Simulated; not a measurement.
**Si15N16O8 (charge −1): geometry relaxation (part 1 of 3)**

- system: Si15N16O8 (defect cell, 39 atoms in the cell, total charge −1)
- method: DFT PBE, scalar-relativistic, plane waves, PAW, spin-polarised

The structure derives from an entry of the Crystallography Open Database. It belongs to a series of runs on one base structure; here: Si vacancy (site b), charge -1, atoms relaxed at the host's cell, started again with a moment of 1 μB. Figures and captions count atoms from 1; the log counts them from 0 in places.

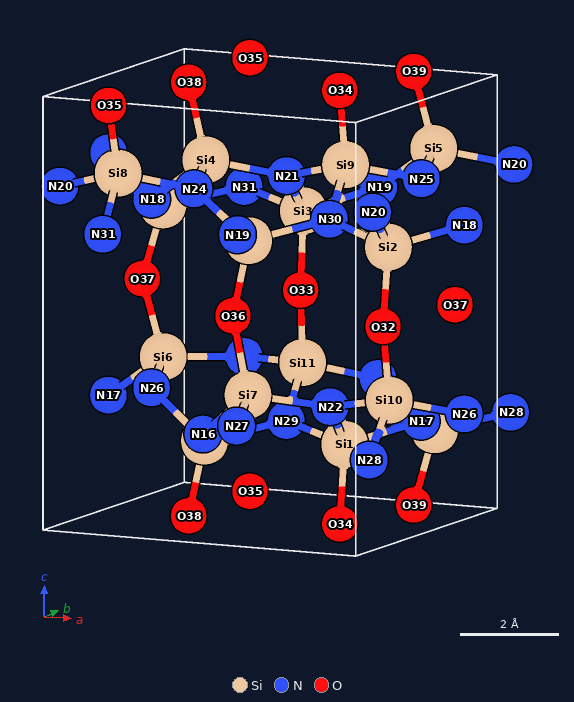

*The structure as given in the input (ball-and-stick view of the cell of the calculation, seen slightly off an axis; bonded neighbours outside the cell are drawn too; atoms are numbered from 1 in the order of the input).*

Near neighbours in the crystal (not all of them lie inside the picture): Si has 3 N at 1.68 to 1.78 Å and 1 O at 1.60 to 1.66 Å; N has 2 Si at 1.68 to 1.71 Å; N has 3 Si at 1.73 to 1.78 Å; O has 2 Si at 1.63 to 1.66 Å; O has 1 Si at 1.60 Å.

The input
```yaml
crystal:
  lattice:
    - [0.0, 5.5482594259, 4.8966409927]
    - [0.0, -5.5482594259, 4.8966409927]
    - [8.9632349695, 0.0, 0.0]
  atoms:
    - { symbol: Si, position: [0.7088772772, 0.5664764288, 0.1779335036] }
    - { symbol: Si, position: [0.9651864041, 0.3085008042, 0.6767622447] }
    - { symbol: Si, position: [0.4666838181, 0.809346507, 0.675566704] }
    - { symbol: Si, position: [0.3129023228, 0.4598066833, 0.8221651715] }
    - { symbol: Si, position: [0.815561965, 0.9599992614, 0.8235633413] }
    - { symbol: Si, position: [0.0597945096, 0.7184872674, 0.3244555131] }
    - { symbol: Si, position: [0.5591718459, 0.2131797219, 0.3217017761] }
    - { symbol: Si, position: [0.2157454081, 0.0546037337, 0.8301668456] }
    - { symbol: Si, position: [0.7145558768, 0.5596181032, 0.8239603057] }
    - { symbol: Si, position: [0.9640206975, 0.3173320092, 0.3227311407] }
    - { symbol: Si, position: [0.4609249063, 0.8172198348, 0.3239904645] }
    - { symbol: Si, position: [0.3058746778, 0.4658774964, 0.1723158836] }
    - { symbol: Si, position: [0.8149207387, 0.9677688517, 0.1735909742] }
    - { symbol: Si, position: [0.0628743779, 0.7094226565, 0.6755585733] }
    - { symbol: Si, position: [0.5629606056, 0.2095981802, 0.6784069441] }
    - { symbol: "N", position: [0.3887338181, 0.2713051332, 0.2151575222], spin: 0.25 }
    - { symbol: "N", position: [0.8693455344, 0.7521445011, 0.2206245893] }
    - { symbol: "N", position: [0.1237662908, 0.4951240825, 0.7163104859] }
    - { symbol: "N", position: [0.6241470194, 0.9952322723, 0.7192641138] }
    - { symbol: "N", position: [1.0008638227, 0.1182672432, 0.7804154897] }
    - { symbol: "N", position: [0.4998257275, 0.6178056201, 0.7796502214] }
    - { symbol: "N", position: [0.7466622878, 0.3801366303, 0.2877761526] }
    - { symbol: "N", position: [0.2460704286, 0.8788598053, 0.3186561696], spin: 0.25 }
    - { symbol: "N", position: [0.3723189846, 0.2448841512, 0.7824707622] }
    - { symbol: "N", position: [0.8733406349, 0.7444032847, 0.7807875195] }
    - { symbol: "N", position: [0.1191674225, 0.5044701799, 0.2795604068] }
    - { symbol: "N", position: [0.6193286553, 0.9998856974, 0.2770135665] }
    - { symbol: "N", position: [0.9785491486, 0.143598097, 0.2043677136], spin: 0.25 }
    - { symbol: "N", position: [0.4931913494, 0.6300555557, 0.2128269636] }
    - { symbol: "N", position: [0.7500201969, 0.3677307411, 0.7213303587] }
    - { symbol: "N", position: [0.2501662818, 0.8690804555, 0.7117240389] }
    - { symbol: O, position: [0.9708766138, 0.2578998211, 0.4994305425] }
    - { symbol: O, position: [0.4834587989, 0.7533264728, 0.4995729525] }
    - { symbol: O, position: [0.7193403595, 0.5080649152, 0.0014962473] }
    - { symbol: O, position: [0.2214751142, -0.0261909961, -0.0043536929], spin: 0.25 }
    - { symbol: O, position: [0.5105675016, 0.2143862835, 0.5013576034] }
    - { symbol: O, position: [-0.00366997, 0.7102955681, 0.5015142333] }
    - { symbol: O, position: [0.2511541088, 0.4749430018, -0.0042555431] }
    - { symbol: O, position: [0.752259374, 0.9584863776, -0.0025416416] }
  host:
    lattice:
      - [4.4816174847, -2.774129713, 0.0]
      - [4.4816174847, 2.774129713, 0.0]
      - [0.0, 0.0, 4.8966409927]
    atoms:
      - { symbol: Si, position: [0.0265563395, 0.3273913368, 0.2755526289] }
      - { symbol: Si, position: [0.9734436605, 0.6726086632, 0.7755526289] }
      - { symbol: Si, position: [0.6726086632, 0.9734436605, 0.2755526289] }
      - { symbol: Si, position: [0.3273913368, 0.0265563395, 0.7755526289] }
      - { symbol: "N", position: [0.0957423665, 0.3428419323, 0.6197857887] }
      - { symbol: "N", position: [0.9042576335, 0.6571580677, 0.1197857887] }
      - { symbol: "N", position: [0.6571580677, 0.9042576335, 0.6197857887] }
      - { symbol: "N", position: [0.3428419323, 0.0957423665, 0.1197857887] }
      - { symbol: O, position: [0.7901820859, 0.2098179141, 0.2253231646] }
      - { symbol: O, position: [0.2098179141, 0.7901820859, 0.7253231646] }
total_charge: -1
basis:
  ecutwfc: 420
  xc_grid: 2
kpoints:
  mp_grid: { grid: [2, 2, 2], shift: [0.5, 0.5, 0.5] }
hamiltonian:
  xc: pbe
scf:
  occupations: { method: gaussian, width: 0.01 }
output:
  forces: true
  stress: false
  eigenvalues: true
  populations: true
  charged_corrections:
    defect_position: [0.21298506, 0.06256757, 0.17697384]
    epsilon: [[5.695, 0.0, 0.0], [0.0, 6.4232, 0.0], [0.0, 0.0, 6.7848]]
  write_density: true
  write_potential: true
  elf: true
  volumetric_format: npy
magnetization:
  spin_polarized: true
relax:
  adjacent_minimum: "off"
  f_tol: 0.025
  max_steps: 45
```

Hardware: 4 threads of Arm Neoverse V1, 24 GiB of memory available, shared host.

Run as:
```bash
dft run input.yaml --threads 4 --pin off --max-ram 10240MiB --backend cpu --events-out ev --progress --plain --runs-dir out
```

Output
```
Engine: dft, aarch64-unknown-linux-gnu
Pseudopotentials: kind: paw
Pseudopotential: Si, paw, valence charge 4, recommended cutoff 420 eV (normal), Si.paw
Pseudopotential: N, paw, valence charge 5, recommended cutoff 420 eV (normal), N.paw
Pseudopotential: O, paw, valence charge 6, recommended cutoff 420 eV (normal), O.paw
Functional definition: PBE
  parameter kappa = 0.804
  parameter beta = 0.06672455060314922
  exchange = pbe_x(kappa = kappa, mu = beta*pi^2/3)
  correlation = pbe_c(beta = beta)
Crystal: 39 atoms, lattice volume = 487.023 Å³
Basis set: ecut = 420 eV, 9555 PW (Γ), exchange–correlation on 100×100×120 points (8 copies of the dense FFT grid, shifted against one another)
Bands: 134, of which v1, the nominal top of the filled ones, is band 95 counted from 1 (94 counted from 0)
Symmetry: 1 space group operations
Space group: P1 (ITA 1), of the structure as read, at distance tolerance 7.9e-5 Å
Magnetic group: BNS 1.1 (UNI 1), of the structure as read, at distance tolerance 7.9e-5 Å
k-points: 4 of 8 (time reversal used)
Non-local potential: Si, projectors of the file, l = 0: 2, l = 1: 2, l = 2: 2
Non-local potential: N, projectors of the file, l = 0: 2, l = 1: 2, l = 2: 1
Non-local potential: O, projectors of the file, l = 0: 2, l = 1: 2, l = 2: 1
PAW form: soft (Blöchl's): semilocal exchange-correlation on the pseudo side does not see the compensation charge
PAW one-centre angular grid: Si, 110 points (default); XC on 64 Gauss nodes
PAW one-centre angular grid: N, 110 points (default); XC on 64 Gauss nodes
PAW one-centre angular grid: O, 110 points (default); XC on 64 Gauss nodes
Initial density: superposition of atomic densities (chi_scale 0.1, normalization cell, long waves kept (reshape's long-wave potential 0.21 eV rms))
Starting moments: Σ|m| = 1 μB on 4 of 39 sites
Initial wavefunctions: pseudopotential atomic-orbital guess
Functional: x = pbe(κ = 0.804, μ = 0.2195149727645171), c = pbe(β = 0.06672455060314922)
SCF iter   1: F=—  HF=-20286.666960 eV  |F-HF|=—  |Δ(HF+E_count)|=         —  Δρ=8.88e-2 (↑8.00e-2 ↓8.88e-2)  dr2=1.78e2  dr2_m=6.77e-1  M=1.000 μB ∫|m|=1.148 μB  β_m=0.30  ethr=3.10e-3  ⟨swp⟩=6.0  Hψ=4845  notcnv=0  defer=116
preconditioner: auto → Resta (q_TF=auto, 2.330 Å⁻¹)  ε∞=3.3  [insulator: Δε(μ)=0.232 eV  Ē_g=15.306 eV  σ=0.010 eV  W_gap=1.00  n_scr=108 (ndim 8)  ℏωp=23.1 eV  f_vac=0.036  D(μ)=0.00/eV (n_scr^D=0)  ε∞_Penn≈3.3]
spin=Collinear: Resta preconditioning applied to the charge; magnetization (m = ρ↑ − ρ↓) channel mixes plain (no charge-response kernel on spin).
SCF iter   2: F=—  HF=-20258.263401 eV  |F-HF|=—  |Δ(HF+E_count)|=    2.84e1  Δρ=4.84e-2 (↑4.33e-2 ↓4.84e-2)  dr2=4.59e1  dr2_m=2.82e-1  M=1.000 μB ∫|m|=1.094 μB  β_m=0.30  ethr=3.10e-3  ⟨swp⟩=4.0  Hψ=2523  notcnv=0  defer=268
SCF iter   3: F=—  HF=-20250.654963 eV  |F-HF|=—  |Δ(HF+E_count)|=    7.61e0  Δρ=3.20e-2 (↑2.65e-2 ↓3.20e-2)  dr2=2.20e1  dr2_m=1.74e-1  M=1.000 μB ∫|m|=1.079 μB  β_m=0.30  ethr=3.10e-3  ⟨swp⟩=3.0  Hψ=2008  notcnv=0  defer=276
SCF iter   4: F=—  HF=-20248.837926 eV  |F-HF|=—  |Δ(HF+E_count)|=    1.82e0  Δρ=2.75e-2 (↑2.39e-2 ↓2.75e-2)  dr2=1.59e1  dr2_m=2.28e-1  M=1.000 μB ∫|m|=1.085 μB  β_m=0.30  ethr=3.10e-3  ⟨swp⟩=3.0  Hψ=1482  notcnv=0  defer=276
SCF iter   5: F=—  HF=-20248.163765 eV  |F-HF|=—  |Δ(HF+E_count)|=   6.74e-1  Δρ=3.03e-2 (↑2.70e-2 ↓3.03e-2)  dr2=2.31e1  dr2_m=1.00e-1  M=1.000 μB ∫|m|=1.116 μB  β_m=0.30  ethr=3.10e-3  ⟨swp⟩=2.0  Hψ=1309  notcnv=0  defer=276
SCF iter   6: F=—  HF=-20249.424652 eV  |F-HF|=—  |Δ(HF+E_count)|=    1.26e0  Δρ=2.66e-2 (↑2.02e-2 ↓2.66e-2)  dr2=1.46e1  dr2_m=1.41e-1  M=1.000 μB ∫|m|=1.082 μB  β_m=0.30  ethr=3.10e-3  ⟨swp⟩=4.0  Hψ=1604  notcnv=0  defer=276
SCF iter   7: F=—  HF=-20248.918000 eV  |F-HF|=—  |Δ(HF+E_count)|=   5.07e-1  Δρ=2.42e-2 (↑1.84e-2 ↓2.42e-2)  dr2=1.33e1  dr2_m=1.51e-1  M=1.000 μB ∫|m|=1.087 μB  β_m=0.30  ethr=3.10e-3  ⟨swp⟩=2.0  Hψ=1262  notcnv=0  defer=276
SCF iter   8: F=—  HF=-20248.004944 eV  |F-HF|=—  |Δ(HF+E_count)|=   9.13e-1  Δρ=1.59e-2 (↑1.50e-2 ↓1.59e-2)  dr2=7.12e0  dr2_m=1.04e-1  M=1.102 μB ∫|m|=1.335 μB  β_m=0.30  ethr=3.10e-3  ⟨swp⟩=2.0  Hψ=815  notcnv=0  defer=276
SCF iter   9: F=—  HF=-20247.719478 eV  |F-HF|=—  |Δ(HF+E_count)|=   2.85e-1  Δρ=1.93e-2 (↑1.06e-2 ↓1.93e-2)  dr2=5.95e0  dr2_m=3.99e-1  M=2.504 μB ∫|m|=2.525 μB  β_m=0.30  ethr=3.10e-3  ⟨swp⟩=2.5  Hψ=1275  notcnv=0  defer=268
SCF iter  10: F=—  HF=-20247.601032 eV  |F-HF|=—  |Δ(HF+E_count)|=   1.18e-1  Δρ=1.41e-2 (↑1.00e-2 ↓1.41e-2)  dr2=2.67e0  dr2_m=3.59e-1  M=3.000 μB ∫|m|=3.023 μB  β_m=0.30  ethr=3.10e-3  ⟨swp⟩=1.0  Hψ=804  notcnv=0  defer=268
SCF iter  11: F=—  HF=-20247.677076 eV  |F-HF|=—  |Δ(HF+E_count)|=   7.60e-2  Δρ=2.23e-2 (↑6.89e-3 ↓2.23e-2)  dr2=3.11e0  dr2_m=7.84e-1  M=2.996 μB ∫|m|=3.071 μB  β_m=0.30  ethr=1.41e-3  ⟨swp⟩=3.2  Hψ=1241  notcnv=0  defer=268
SCF iter  12: F=—  HF=-20247.601105 eV  |F-HF|=—  |Δ(HF+E_count)|=   7.60e-2  Δρ=9.79e-3 (↑4.95e-3 ↓9.79e-3)  dr2=3.94e-1  dr2_m=2.08e-1  M=3.000 μB ∫|m|=3.062 μB  β_m=1.00  ethr=1.41e-3  ⟨swp⟩=2.1  Hψ=959  notcnv=0  defer=268
SCF iter  13: F=—  HF=-20247.730442 eV  |F-HF|=—  |Δ(HF+E_count)|=   1.29e-1  Δρ=7.48e-3 (↑2.16e-3 ↓7.48e-3)  dr2=5.24e-1  dr2_m=5.05e-2  M=3.000 μB ∫|m|=3.130 μB  β_m=0.30  ethr=2.08e-4  ⟨swp⟩=2.8  Hψ=1689  notcnv=0  defer=268
SCF iter  14: F=—  HF=-20247.719351 eV  |F-HF|=—  |Δ(HF+E_count)|=   1.11e-2  Δρ=3.67e-3 (↑1.94e-3 ↓3.67e-3)  dr2=1.87e-1  dr2_m=1.08e-2  M=3.000 μB ∫|m|=3.128 μB  β_m=0.30  ethr=2.08e-4  ⟨swp⟩=2.5  Hψ=916  notcnv=0  defer=269
Mixer restart at iter 14: flushing history
spin-set hold released at iteration 14 (site moments contracting): the magnetisation degrees of freedom join the quasi-Newton model from the next iteration; the mixer history was flushed
SCF iter  15: F=—  HF=-20247.710002 eV  |F-HF|=—  |Δ(HF+E_count)|=   9.35e-3  Δρ=3.18e-3 (↑1.24e-3 ↓3.18e-3)  dr2=4.59e-2  dr2_m=1.26e-2  M=3.000 μB ∫|m|=3.135 μB  β_m=0.31  ethr=9.88e-5  ⟨swp⟩=2.5  Hψ=1238  notcnv=0  defer=267
SCF iter  16: F=—  HF=-20247.715200 eV  |F-HF|=—  |Δ(HF+E_count)|=   5.20e-3  Δρ=2.44e-3 (↑1.02e-3 ↓2.44e-3)  dr2=4.29e-2  dr2_m=8.07e-3  M=3.000 μB ∫|m|=3.137 μB  β_m=0.32  ethr=2.43e-5  ⟨swp⟩=2.2  Hψ=1509  notcnv=0  defer=268
SCF iter  17: F=—  HF=-20247.718360 eV  |F-HF|=—  |Δ(HF+E_count)|=   3.16e-3  Δρ=2.01e-3 (↑7.41e-4 ↓2.01e-3)  dr2=2.35e-2  dr2_m=5.21e-3  M=3.000 μB ∫|m|=3.144 μB  β_m=0.32  ethr=2.27e-5  ⟨swp⟩=2.2  Hψ=960  notcnv=0  defer=268
SCF iter  18: F=—  HF=-20247.720612 eV  |F-HF|=—  |Δ(HF+E_count)|=   2.25e-3  Δρ=1.02e-3 (↑3.44e-4 ↓1.02e-3)  dr2=4.99e-3  dr2_m=1.60e-3  M=3.000 μB ∫|m|=3.150 μB  β_m=0.34  ethr=1.24e-5  ⟨swp⟩=2.0  Hψ=879  notcnv=0  defer=268
SCF iter  19: F=—  HF=-20247.721425 eV  |F-HF|=—  |Δ(HF+E_count)|=   8.13e-4  Δρ=4.49e-4 (↑2.10e-4 ↓4.49e-4)  dr2=8.84e-4  dr2_m=3.59e-4  M=3.000 μB ∫|m|=3.154 μB  β_m=0.51  ethr=2.64e-6  ⟨swp⟩=2.0  Hψ=1323  notcnv=0  defer=268
SCF iter  20: F=—  HF=-20247.721632 eV  |F-HF|=—  |Δ(HF+E_count)|=   2.07e-4  Δρ=9.76e-5 (↑6.54e-5 ↓9.76e-5)  dr2=7.92e-5  dr2_m=1.59e-5  M=3.000 μB ∫|m|=3.157 μB  β_m=0.51  ethr=4.68e-7  ⟨swp⟩=2.0  Hψ=1461  notcnv=0  defer=268
SCF iter  21: F=—  HF=-20247.721645 eV  |F-HF|=—  |Δ(HF+E_count)|=   1.27e-5  Δρ=4.10e-5 (↑2.31e-5 ↓4.10e-5)  dr2=9.99e-6  dr2_m=2.45e-6  M=3.000 μB ∫|m|=3.157 μB  β_m=0.63  ethr=8.27e-9  ⟨swp⟩=21.2  Hψ=11959  notcnv=0
SCF iter  22: F=-20247.721648 eV  HF=-20247.721649 eV  |F-HF|=3.47e-7  |Δ(HF+E_count)|=   4.16e-6  Δρ=1.87e-5 (↑9.46e-6 ↓1.87e-5)  dr2=2.44e-6  dr2_m=5.01e-7  M=3.000 μB ∫|m|=3.157 μB  ethr=5.29e-9  ⟨swp⟩=12.0  Hψ=8124  notcnv=0
SCF 1 converged in 22 iterations: F = -20247.721648 eV  dr2 = 2.44e-6
  greatest PAW one-centre occupation: 0.878 electrons in one spin orbital (limit 2), on the O atom at site 34 (counted from 0), in its partial waves of l = 0
relax step   1: F+E_penalty+E_count = -20247.72164842 eV  Δ(F+E_penalty+E_count) = +0.000e0 eV  max|allowed force component| = 1.004e-2 eV/Å  Δτ_max = 0.0000 Å  (22 SCF iters, dr2 threshold 1.56e-5 eV, accepted)
Initial density: handed on by an earlier stage of this run
Starting moments: Σ|m| = 1 μB on 4 of 39 sites; this step starts from the density that it was given
Initial wavefunctions: those handed on with the density
iter 1 solved again at ethr=1.29e-9 eV; its pass at ethr=3.10e-3 eV (dr2=2.44e-6 eV) is discarded
SCF iter   1: F=—  HF=-20247.721649 eV  |F-HF|=—  |Δ(HF+E_count)|=         —  Δρ=1.87e-5 (↑9.46e-6 ↓1.87e-5)  dr2=2.44e-6  dr2_m=5.01e-7  M=3.000 μB ∫|m|=3.157 μB  β_m=0.30  ethr=1.29e-9  ⟨swp⟩=1.0  Hψ=2544  notcnv=0
preconditioner: auto → Resta (q_TF=auto, 2.330 Å⁻¹)  ε∞=3.5  [insulator: Δε(μ)=0.243 eV  Ē_g=14.562 eV  σ=0.010 eV  W_gap=1.00  n_scr=108 (ndim 8)  ℏωp=23.1 eV  f_vac=0.095  D(μ)=0.00/eV (n_scr^D=0)  ε∞_Penn≈3.5]
spin=Collinear: Resta preconditioning applied to the charge; magnetization (m = ρ↑ − ρ↓) channel mixes plain (no charge-response kernel on spin).
SCF iter   2: F=—  HF=-20247.721649 eV  |F-HF|=—  |Δ(HF+E_count)|=   2.34e-7  Δρ=1.55e-5 (↑6.81e-6 ↓1.55e-5)  dr2=1.29e-6  dr2_m=3.64e-7  M=3.000 μB ∫|m|=3.157 μB  β_m=0.38  ethr=1.29e-9  ⟨swp⟩=2.0  Hψ=871  notcnv=0
SCF iter   3: F=—  HF=-20247.721649 eV  |F-HF|=—  |Δ(HF+E_count)|=   3.82e-7  Δρ=1.61e-5 (↑5.51e-6 ↓1.61e-5)  dr2=2.11e-6  dr2_m=3.07e-7  M=3.000 μB ∫|m|=3.157 μB  β_m=0.36  ethr=6.84e-10  ⟨swp⟩=2.0  Hψ=1377  notcnv=0
SCF iter   4: F=—  HF=-20247.721650 eV  |F-HF|=—  |Δ(HF+E_count)|=   2.14e-7  Δρ=5.76e-6 (↑2.49e-6 ↓5.76e-6)  dr2=1.92e-7  dr2_m=5.15e-8  M=3.000 μB ∫|m|=3.157 μB  β_m=0.42  ethr=6.84e-10  ⟨swp⟩=2.0  Hψ=1180  notcnv=0
SCF iter   5: F=-20247.721650 eV  HF=-20247.721650 eV  |F-HF|=1.18e-9  |Δ(HF+E_count)|=   1.28e-7  Δρ=1.72e-6 (↑7.02e-7 ↓1.72e-6)  dr2=1.64e-8  dr2_m=3.96e-9  M=3.000 μB ∫|m|=3.157 μB  ethr=5.29e-11  ⟨swp⟩=9.2  Hψ=6596  notcnv=0
SCF 2 converged in 5 iterations: F = -20247.721650 eV  dr2 = 1.64e-8
relax step   2: F+E_penalty+E_count = -20247.72164973 eV  Δ(F+E_penalty+E_count) = -1.307e-6 eV  max|allowed force component| = 1.006e-2 eV/Å  Δτ_max = 0.0000 Å  (5 SCF iters, accepted)
```

The PBE relaxation behind this (39 atoms in its input) took 81 s (wall time) on 4 threads of Arm Neoverse V1. The machine was shared with other jobs. The program was a development build.
